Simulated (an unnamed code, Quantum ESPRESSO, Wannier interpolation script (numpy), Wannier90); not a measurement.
## CdAu: spin Hall conductivity from Wannier functions

Wanted: a Wannier model of CdAu with spin–orbit coupling and its spin Hall conductivity.

Main program and level: unnamed code; PBE, plane waves, spinors with spin–orbit coupling; Wannier interpolation.

## (1) The starting structure

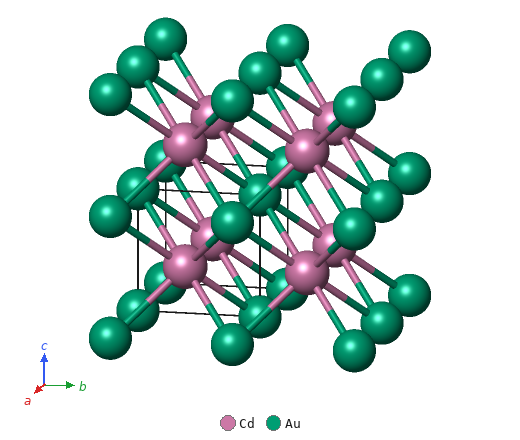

The starting structure, seen slightly off an axis (cadmium pink, gold teal). 2×2×2 cells are drawn. Some periodic images of atoms are drawn too.

Coordinates:

```cif
data_structure
_symmetry_space_group_name_H-M 'Pm-3m'
_symmetry_Int_Tables_number 221
_cell_length_a 3.3200
_cell_length_b 3.3200
_cell_length_c 3.3200
_cell_angle_alpha 90.000
_cell_angle_beta 90.000
_cell_angle_gamma 90.000
_cell_volume 36.59
loop_
_atom_site_label
_atom_site_type_symbol
_atom_site_symmetry_multiplicity
_atom_site_Wyckoff_symbol
_atom_site_fract_x
_atom_site_fract_y
_atom_site_fract_z
_atom_site_occupancy
Cd1 Cd 1 b 0.50000 0.50000 0.50000 1
Au1 Au 1 a 0.00000 0.00000 0.00000 1
```

The cell is taken from the Crystallography Open Database. 

## (2) SCF on spinors

Without spin–orbit coupling the spin Hall conductivity of a non-magnetic crystal vanishes, so the run uses two-component states. It also sets the energy scale for the windows of the Wannier step. A path through the zone is solved too, as a test for the model.

Contents of input.yaml:

```yaml
crystal:
  lattice:
    - [3.32, 0.0, 0.0]
    - [0.0, 3.32, 0.0]
    - [0.0, 0.0, 3.32]
  atoms:
    - { symbol: Cd, position: [0.5, 0.5, 0.5] }
    - { symbol: Au, position: [0.0, 0.0, 0.0] }
kpoints:
  mp_grid: { grid: [6, 6, 6] }
  band_path:
    path:
      - [0.0, 0.0, 0.0]
      - [0.0, 0.5, 0.0]
      - [0.5, 0.5, 0.0]
      - [0.0, 0.0, 0.0]
      - [0.5, 0.5, 0.5]
      - [0.0, 0.5, 0.0]
    npoints: 15
scf:
  occupations: { method: fermi_dirac, width: 0.05 }
  n_extra_bands: 15
  max_iter: 120
hamiltonian:
  xc: pbe
magnetization:
  noncollinear: true
  spin_orbit: true
output:
  write_bands: true
  eigenvalues: true
checkpoint:
  write: ck
```

Command:

```
> dft run input.yaml --threads 2 --pin off --max-ram 6144MiB --backend cpu --events-out ev --progress --plain --runs-dir out
```

Numbers of over 12 decimals in the logs are rounded to 6 here.

The log of the run:

```text
scf.n_extra_bands = 15 over 39 filled bands (N_el = 39.0): the run solves 54 bands
Engine: dft, aarch64-unknown-linux-gnu
Pseudopotentials: kind: paw_fr
Pseudopotential: Cd, paw_fr, valence charge 20, recommended cutoff 420 eV (normal), Cd.paw#standard-fr
Pseudopotential: Au, paw_fr, valence charge 19, recommended cutoff 420 eV (normal), Au.paw#standard-fr
Functional definition: PBE
  parameter kappa = 0.804
  parameter beta = 0.066725
  exchange = pbe_x(kappa = kappa, mu = beta*pi^2/3)
  correlation = pbe_c(beta = beta)
non-collinear run that drives no moment, with spin-orbit: no starting moment large enough to seed its density (crystal.atoms[].spin), no starting occupations that ask for one, no magnetisation constraint and no magnetic field, so the semilocal B_xc is pinned to zero
Crystal: 2 atoms, lattice volume = 36.594 Å³
Basis set: ecut = 420 eV, 739 PW (Γ)
Bands: 54, of which v1, the nominal top of the filled ones, is band 39 counted from 1 (38 counted from 0)
Symmetry: 48 space group operations + 48 with time reversal
Magnetic group: BNS 221.93 (UNI 1595), of the structure as read, at distance tolerance 3.3e-5 Å
k-points: 20 of 216
Projection manifold: j_resolved (fully-relativistic pseudo-atomic orbitals)
Non-local potential: Cd, projectors of the file, l = 0: 3, l = 1: 4, l = 2: 4, l = 3: 2
Non-local potential: Au, projectors of the file, l = 0: 3, l = 1: 4, l = 2: 4, l = 3: 2
PAW form: soft (Blöchl's): semilocal exchange-correlation on the pseudo side does not see the compensation charge
PAW one-centre angular grid: Cd, 590 points (default); XC on 64 Gauss nodes
PAW one-centre angular grid: Au, 590 points (default); XC on 64 Gauss nodes
Initial density: superposition of atomic densities (chi_scale 0.1, normalization cell, long waves kept (reshape's long-wave potential 0.00 eV rms))
Initial wavefunctions: pseudopotential atomic-orbital guess
Functional: x = pbe(κ = 0.804, μ = 0.219515), c = pbe(β = 0.066725)
SCF iter   1: F=—  HF=-21447.940683 eV  |F-HF|=—  |Δ(HF+E_count)|=         —  Δρ=1.68e-1  dr2=1.55e1  dr2_m=0.00e0 (ungated)  ethr=3.10e-3  |M|=0.00e0 ∫|m|=0.00e0 μB  |m|>n=0.0e0 m-floor=0.0e0 τ_xc=0.0e0  β_m=0.30  ⟨swp⟩=7.0  Hψ=2432  notcnv=0  defer=34
preconditioner: auto → Resta (q_TF=auto, 2.757 Å⁻¹)  ε∞=4.4  [insulator: Δε(μ)=0.183 eV  Ē_g=16.027 eV  σ=0.050 eV  W_gap=0.65  n_scr=18 (ndim 8)  ℏωp=29.4 eV  f_vac=0.000  D(μ)=0.62/eV (n_scr^D=0)  ε∞_Penn≈4.4]
spin=Noncollinear: Resta preconditioning applied to the charge; magnetization (m_x, m_y, m_z) channels mix plain (no charge-response kernel on spin).
SCF iter   2: F=—  HF=-21444.831761 eV  |F-HF|=—  |Δ(HF+E_count)|=    3.11e0  Δρ=6.55e-2  dr2=2.54e0  dr2_m=0.00e0 (ungated)  ethr=3.10e-3  |M|=0.00e0 ∫|m|=0.00e0 μB  |m|>n=0.0e0 m-floor=0.0e0 τ_xc=0.0e0  β_m=0.39  ⟨swp⟩=3.0  Hψ=1070  notcnv=0  defer=166
preconditioner: auto → Kerker (q_TF=auto, 2.757 Å⁻¹)  [metal: Δε(μ)=0.077 eV  Ē_g=15.925 eV  σ=0.050 eV  W_gap=0.35  n_scr=18 (ndim 8)  ℏωp=29.4 eV  f_vac=0.000  D(μ)=1.38/eV (n_scr^D=6)]
spin=Noncollinear: Kerker preconditioning applied to the charge; magnetization (m_x, m_y, m_z) channels mix plain (no charge-response kernel on spin).
SCF iter   3: F=—  HF=-21444.210213 eV  |F-HF|=—  |Δ(HF+E_count)|=   6.22e-1  Δρ=1.72e-2  dr2=8.80e-2  dr2_m=0.00e0 (ungated)  ethr=3.10e-3  |M|=0.00e0 ∫|m|=0.00e0 μB  |m|>n=0.0e0 m-floor=0.0e0 τ_xc=0.0e0  β_m=0.70  ⟨swp⟩=2.5  Hψ=802  notcnv=0  defer=172
SCF iter   4: F=—  HF=-21444.214526 eV  |F-HF|=—  |Δ(HF+E_count)|=   4.31e-3  Δρ=6.68e-3  dr2=2.02e-2  dr2_m=0.00e0 (ungated)  ethr=2.26e-4  |M|=0.00e0 ∫|m|=0.00e0 μB  |m|>n=0.0e0 m-floor=0.0e0 τ_xc=0.0e0  β_m=0.71  ⟨swp⟩=3.0  Hψ=1060  notcnv=0  defer=176
SCF iter   5: F=—  HF=-21444.209233 eV  |F-HF|=—  |Δ(HF+E_count)|=   5.29e-3  Δρ=1.71e-3  dr2=9.55e-4  dr2_m=0.00e0 (ungated)  ethr=5.19e-5  |M|=0.00e0 ∫|m|=0.00e0 μB  |m|>n=0.0e0 m-floor=0.0e0 τ_xc=0.0e0  β_m=0.82  ⟨swp⟩=2.0  Hψ=638  notcnv=0  defer=176
SCF iter   6: F=—  HF=-21444.209059 eV  |F-HF|=—  |Δ(HF+E_count)|=   1.74e-4  Δρ=2.65e-4  dr2=3.99e-5  dr2_m=0.00e0 (ungated)  ethr=2.45e-6  |M|=0.00e0 ∫|m|=0.00e0 μB  |m|>n=0.0e0 m-floor=0.0e0 τ_xc=0.0e0  β_m=0.91  ⟨swp⟩=2.0  Hψ=588  notcnv=0  defer=176
SCF iter   7: F=—  HF=-21444.209073 eV  |F-HF|=—  |Δ(HF+E_count)|=   1.38e-5  Δρ=1.04e-4  dr2=7.21e-6  dr2_m=0.00e0 (ungated)  ethr=1.02e-7  |M|=0.00e0 ∫|m|=0.00e0 μB  |m|>n=0.0e0 m-floor=0.0e0 τ_xc=0.0e0  β_m=0.96  ⟨swp⟩=1.9  Hψ=563  notcnv=0  defer=176
SCF iter   8: F=-21444.209071 eV  HF=-21444.209071 eV  |F-HF|=1.79e-9  |Δ(HF+E_count)|=   1.59e-6  Δρ=1.37e-5  dr2=4.73e-8  dr2_m=0.00e0 (ungated)  ethr=2.56e-10  |M|=0.00e0 ∫|m|=0.00e0 μB  |m|>n=0.0e0 m-floor=0.0e0 τ_xc=0.0e0  ⟨swp⟩=10.6  Hψ=2455  notcnv=0
SCF 1 converged in 8 iterations: F = -21444.209071 eV  dr2 = 4.73e-8
  greatest PAW one-centre occupation: 1.000 electrons in one spin orbital (limit 2), on the Au atom at site 1 (counted from 0), in its partial waves of l = 0
NSCF: frozen V_eff on 76 k-points
SCF converged after 8 iterations
Magnetization: |M| = 0.0000 μB,  M = (+0.0000, +0.0000, +0.0000) μB
Absolute magnetization: 0.0000 μB (∫|m|)
  site 0: m = (+0.0000, +0.0000, +0.0000) μB, |m| = 0.0000 μB  (R = 1.19 Å)
  site 1: m = (+0.0000, +0.0000, +0.0000) μB, |m| = 0.0000 μB  (R = 1.19 Å)
Free energy (F): -21444.209071 eV
Harris-Foulkes:  -21444.209071 eV  (|F-HF|=1.79e-9)
Internal energy: -21444.198676 eV  (E = F + TS)
E sigma→0 (E₀):  -21444.203874 eV
Entropy (-TS):   -0.010395 eV (-5.198 meV/atom)
Fermi energy:    18.597452 eV
--- Per-component energies (eV) ---
  E_band       = -577.947616
  E_kinetic    = 1111.082056
  E_local      = -4446.452880  (includes V_loc(G=0)·N_el)
  E_nonlocal   = 90.610972
  E_hartree    = 2029.596610
  E_xc         = -406.605984
  E_vxc        = -499.399358  (∫ρ·V_xc dr)
  E_paw        = -13818.267137  (= ΣΔE_a)
  E_vpaw       = -892.975344  (= ΣTr[D̂ρ^β])
  E_aug_tail   = 0.001302  (compensation charges beyond the density's cutoff)
  E_ewald      = -6004.163616
  E_smearing   = -0.010395  (= −TS)
  E_closure    = 0.000000  (closes the sum)
  Σ components = -21444.209071   (vs F -21444.209071, Δ=0.00e0)
--- Band table (eV; the first three rows and the last of 20) ---
  k-point 0: bands = [... 35 lower, 14.8153, 15.4768, 15.4768, 22.3093, 22.3093, 23.7374, 23.7374, 23.7374, ... 11 higher]
  k-point 1: bands = [... 35 lower, 14.6877, 15.2691, 15.2691, 20.6296, 20.6296, 23.6788, 23.6788, 24.6142, ... 11 higher]
  k-point 2: bands = [... 35 lower, 14.3705, 14.9975, 14.9975, 17.4700, 17.4700, 25.7710, 25.7710, 26.8453, ... 11 higher]
  k-point 19: bands = [... 35 lower, 15.3808, 20.4675, 20.4675, 20.8328, 20.8328, 21.4578, 21.4578, 22.8646, ... 11 higher]
```

Wall time 14 s (2 threads of Arm Neoverse V1, shared host); peak memory 0.43 GiB; 25 s of CPU time.

Reading the cycles: dr2 is the Hartree energy of the density residual (eV), the measure of convergence; HF is the Harris–Foulkes estimate of the energy, which meets the free energy F at convergence.

Read from the output:

```yaml
fermi_energy: 18.60 eV
```

The run, held to time reversal, converged; its Fermi energy lies at 18.60 eV on this program's zero.

## (3) The Wannier set

Hall sums need up to millions of k-points, far too many to solve directly. Wannier functions carry the Hamiltonian from a coarse mesh to any point. States in the frozen window are kept exactly on the mesh, and the wide outer window gives the s and p orbitals states to project on.

Trial orbitals: Cd 5s, Cd 5p, Cd 4d, Au 6s, Au 6p and Au 5d (36 spinor functions). The windows are counted from the Fermi energy of the run before: outer to 35.8 eV above it, frozen to 3.0 eV.

input.yaml, the sections that differ from step 2:

```yaml
kpoints:
  mp_grid: { grid: [6, 6, 6] }
checkpoint:
  read: ck
output:
  wannier:
    kmesh: [4, 4, 4]
    projections:
      - { species: Cd, l: s, shell: 5 }
      - { species: Cd, l: p, shell: 5 }
      - { species: Cd, l: d, shell: 4 }
      - { species: Au, l: s, shell: 6 }
      - { species: Au, l: p, shell: 6 }
      - { species: Au, l: d, shell: 5 }
    seedname: w
    disentanglement: { window: [8.58, 54.43], frozen_window: [8.58, 21.6] }
# crystal, scf, hamiltonian, magnetization: as in step 2
```

The log of the run:

```text
Cd: the file doesn't list 5p, so it is added from the neutral free atom; the dataset's partial waves leave at most 1.4e-2 of an orbital's norm unspanned inside its sphere
Au: the file doesn't list 6p, so it is added from the neutral free atom; the dataset's partial waves leave at most 1.8e-2 of an orbital's norm unspanned inside its sphere
[...]
Crystal: 2 atoms, lattice volume = 36.594 Å³
Basis set: ecut = 420 eV, 739 PW (Γ)
Bands: 54, of which v1, the nominal top of the filled ones, is band 39 counted from 1 (38 counted from 0)
Symmetry: 48 space group operations + 48 with time reversal
[...]
k-points: 20 of 216
Projection manifold: j_resolved (fully-relativistic pseudo-atomic orbitals)
[...]
Stability of the state it starts from, as read at its close in the noncollinear treatment: not read negative (Ritz values of 1 − χ₀K, real part plus size of imaginary part, from 0.97 to 1.3, by its mixing steps under the symmetry group of the SCF that read it)
[...]
iter 1 solved again at ethr=3.79e-6 eV; its pass at ethr=3.10e-3 eV (dr2=1.48e-3 eV) is discarded
SCF iter   1: F=—  HF=-21444.209071 eV  |F-HF|=—  |Δ(HF+E_count)|=         —  Δρ=1.37e-5  dr2=4.78e-8  dr2_m=0.00e0 (ungated)  ethr=3.79e-6  |M|=0.00e0 ∫|m|=0.00e0 μB  |m|>n=0.0e0 m-floor=0.0e0 τ_xc=0.0e0  β_m=0.30  ⟨swp⟩=3.5  Hψ=3495  notcnv=0  defer=4
eigensolver tolerance schedule: the retry pair's looser diagonalisation over-reported the residual by 30927.39 of it (diagonalisation noise at an unbounded share of the residual, at the tolerance the schedule requests for it); recorded, not acted on — ethr = c·dr2/N_el stays at c = 1.0e-1
[...]
SCF iter   2: F=—  HF=-21444.209071 eV  |F-HF|=—  |Δ(HF+E_count)|=   1.35e-7  Δρ=9.87e-6  dr2=2.58e-8  dr2_m=0.00e0 (ungated)  ethr=1.22e-10  |M|=0.00e0 ∫|m|=0.00e0 μB  |m|>n=0.0e0 m-floor=0.0e0 τ_xc=0.0e0  β_m=0.65  ⟨swp⟩=7.0  Hψ=2111  notcnv=0
SCF iter   3: F=-21444.209071 eV  HF=-21444.209071 eV  |F-HF|=1.20e-10  |Δ(HF+E_count)|=   4.07e-9  Δρ=2.63e-6  dr2=2.21e-9  dr2_m=0.00e0 (ungated)  ethr=6.63e-11  |M|=0.00e0 ∫|m|=0.00e0 μB  |m|>n=0.0e0 m-floor=0.0e0 τ_xc=0.0e0  ⟨swp⟩=1.0  Hψ=1351  notcnv=0
SCF 1 converged in 3 iterations: F = -21444.209071 eV  dr2 = 2.21e-9
[...]
NSCF: frozen V_eff on 12 k-points
WARN: eigensolver did not converge (k=10): 2 band(s) unlocked after 20 sweeps at ethr=3.06e-12 eV (storage-precision floor; scheduled 1.00e-12 eV) (lowest unlocked band 52, counted from 0; max residual 1.82e-5 eV among the unlocked bands, 1.82e-5 eV over every band; other slots of this pass that fall short are told together in one closing line; warning suppressed until the next SCF loop or pass starts)
WARN: eigensolver did not converge in 2 slots of this pass, the one above among them; of largest residual over every band (k=11): 2 band(s) unlocked (lowest unlocked band 52, counted from 0; max residual 2.17e-2 eV among the unlocked bands, 2.17e-2 eV over every band); of lowest unlocked band (k=10): band 52
the Wannier pass solved 12 of the 64 points of its mesh, and has the states at the others by symmetry: states obtained by the crystal's operations at points that were solved too leave a residual of 3.91e-13 eV (read by the count's bands and the next), within 5.56e-6 eV
[...]
SCF converged after 3 iterations
Magnetization: |M| = 0.0000 μB,  M = (+0.0000, +0.0000, +0.0000) μB
Absolute magnetization: 0.0000 μB (∫|m|)
  site 0: m = (+0.0000, +0.0000, +0.0000) μB, |m| = 0.0000 μB  (R = 1.19 Å)
  site 1: m = (+0.0000, +0.0000, +0.0000) μB, |m| = 0.0000 μB  (R = 1.19 Å)
Free energy (F): -21444.209071 eV
[...]
Internal energy: -21444.198676 eV  (E = F + TS)
E sigma→0 (E₀):  -21444.203874 eV
Entropy (-TS):   -0.010395 eV (-5.198 meV/atom)
Fermi energy:    18.597458 eV
[...]
--- Band table (eV; the first three rows and the last of 20) ---
  k-point 0: bands = [... 35 lower, 14.8153, 15.4768, 15.4768, 22.3093, 22.3093, 23.7374, 23.7374, 23.7374, ... 11 higher]
  k-point 1: bands = [... 35 lower, 14.6877, 15.2691, 15.2691, 20.6296, 20.6296, 23.6788, 23.6788, 24.6142, ... 11 higher]
  k-point 2: bands = [... 35 lower, 14.3705, 14.9975, 14.9975, 17.4700, 17.4700, 25.7710, 25.7710, 26.8453, ... 11 higher]
  k-point 19: bands = [... 35 lower, 15.3808, 20.4674, 20.4674, 20.8329, 20.8329, 21.4578, 21.4578, 22.8646, ... 11 higher]
```

The job ended after 25 s (2 threads; peak memory 0.65 GiB; 47 s of CPU time).

The run warns that some states missed the solver's threshold; the test on the path below shows whether that reached the model.

The run wrote the overlaps, projections and energies for the next step.

## (4) Sums over the zone

The spin Berry curvature peaks sharply where spin–orbit coupling splits states near the Fermi energy, so the sum is repeated on finer meshes, and a temperature smooths the occupation step.

A script picks the subspace from the projections, lowers the spread by a short descent, and takes spin and orbital operators from the orthonormalised projections. Pairs of states closer than 0.02 eV are damped in the spin and orbital sums (the key broadening serves the optics alone). Meshes are rounded to multiples of the Wannier mesh, and the results are averaged over the point group, which imposes its zeros and equalities. The tops of the windows are set anew from the energies on the Wannier mesh. 

Contents of berry.in:

```
seed = w
model = projections
fermi_energy = 18.59745
temperature = 100
threads = 2
electrons = 23
meshes = 24 24 24  52 52 52  76 76 76
reduce_mesh = true
outer_window = 8.58 53.54
frozen_window = 8.58 21.60
subspace_iterations = 15
spread_steps = 150
start = atomic
broadening = 0.2
bands_file = bands.tsv
path = 0 0 0  0 0.5 0  0.5 0.5 0  0 0 0  0.5 0.5 0.5  0 0.5 0
check_window = 1.5
```

Command:

```
> python berry.py berry.in
```

The log of the run:

```text
Wannier interpolation of Berry-phase quantities

 bands 92, functions 36, k-points 64 (4 4 4), neighbours 6
 states in the outer window: 66 to 74; frozen: 22 to 28
 subspace: Omega_I = 26.2349 A^2 after 15 iterations; least singular value of the projections 1.18e-01; spread descent 42 steps; share on the trial orbitals 0.9905
 total spread 42.5522 A^2
   n      centre (A)                     spread (A^2)
   1    1.6600    1.6600    1.6600     1.6636
   2    1.6600    1.6600    1.6600     1.6636
   3    1.6600    1.6600    1.6600     1.8201
   4    1.6600    1.6600    1.6600     1.8201
   5    1.6600    1.6600    1.6600     1.8202
   6    1.6600    1.6600    1.6600     1.8202
[...]
sums are averaged over 96 operations of the point group (48 with time reversal)
 Fermi level of the model for 23 electrons at 100 K: 18.4587 eV (-139 meV from the typed one)

 bands on the path within 1.5 eV of the Fermi level: miss against the run's own, r.m.s. 112.4 meV, largest 272 meV (130 levels)
 model ready after 11 s

 anomalous Hall conductivity at the Fermi level (S/cm)
   mesh            T = 0: yz          zx          xy    |  T: yz          zx          xy       seconds   points summed
   24   24   24          0.0         0.0         0.0  |         0.0         0.0         0.0      18.3     13824
   52   52   52          0.0         0.0         0.0  |         0.0         0.0         0.0       7.2      5376
   76   76   76          0.0         0.0         0.0  |         0.0         0.0         0.0      18.5     14080
 mesh 24 24 24: spin Hall z:xy x:yz y:zx     246.3     246.3     246.3; orbital    -454.6    -454.6    -454.6; Nernst   0.000   0.000   0.000
 mesh 52 52 52: spin Hall z:xy x:yz y:zx     248.5     248.5     248.5; orbital    -454.3    -454.3    -454.3; Nernst   0.000   0.000   0.000
 mesh 76 76 76: spin Hall z:xy x:yz y:zx     245.1     245.1     245.1; orbital    -453.7    -453.7    -453.7; Nernst   0.000   0.000   0.000
 largest part removed by the averaging on the shifted mesh 24 24 24 (noise of model and mesh): ahc 0, shc 2, ohc 3

 at the Fermi level, T = 100 K: states below 23.003, density of states 0.472 /eV a cell
[...]
plasma energies xx yy zz (eV):    8.231    8.231    8.231
[...]
spin Hall conductivity ((hbar/e) S/cm); rows current, columns field
   x         0.0        0.0        0.0
             0.0        0.0      245.1
             0.0     -245.1        0.0
   y         0.0        0.0     -245.1
             0.0        0.0        0.0
           245.1        0.0        0.0
   z         0.0      245.1        0.0
          -245.1        0.0        0.0
             0.0        0.0        0.0
 orbital (atom-centred) Hall conductivity ((hbar/e) S/cm); rows current, columns field
   x         0.0        0.0        0.0
             0.0        0.0     -453.7
             0.0      453.7        0.0
   y         0.0        0.0      453.7
             0.0        0.0        0.0
          -453.7        0.0        0.0
   z         0.0     -453.7        0.0
           453.7        0.0        0.0
             0.0        0.0        0.0
[...]
done after 55 s
```

It took 55 s on 2 threads; peak memory 0.33 GiB.

The model misses the run's bands near the Fermi energy by more than 50 meV r.m.s. or 400 meV, so its sums are not taken as properties.

This step gave:

```yaml
least_singular_value_of_the_projections: 0.1182
miss_along_the_path_near_the_fermi_energy_r_m_s: 0.1124 eV
miss_along_the_path_near_the_fermi_energy_largest: 0.2717 eV
```

(Part 1 of 2 ends here.)

[Logs and program files are shortened in this print: banners, set-up blocks, solver, clock and traceback lines can be left out without a mark of their own.]

[Logs are printed without paths, hosts, clocks, repeated set-up lines and the standing remarks that a program may print on its own settings, such as how far it seeks lower states.]

[Hosts, paths, dates, database ids (printed as entryN), source tags and the programs' standing remarks are cut or masked in the printed files.]

[Where a cell is said to come from a database of computed structures, the database is the Materials Project.]

[Lattice constants of own cells that a recipe calls measured were typed without a cited source.]

[This study's Quantum ESPRESSO runs used version 7.5.]
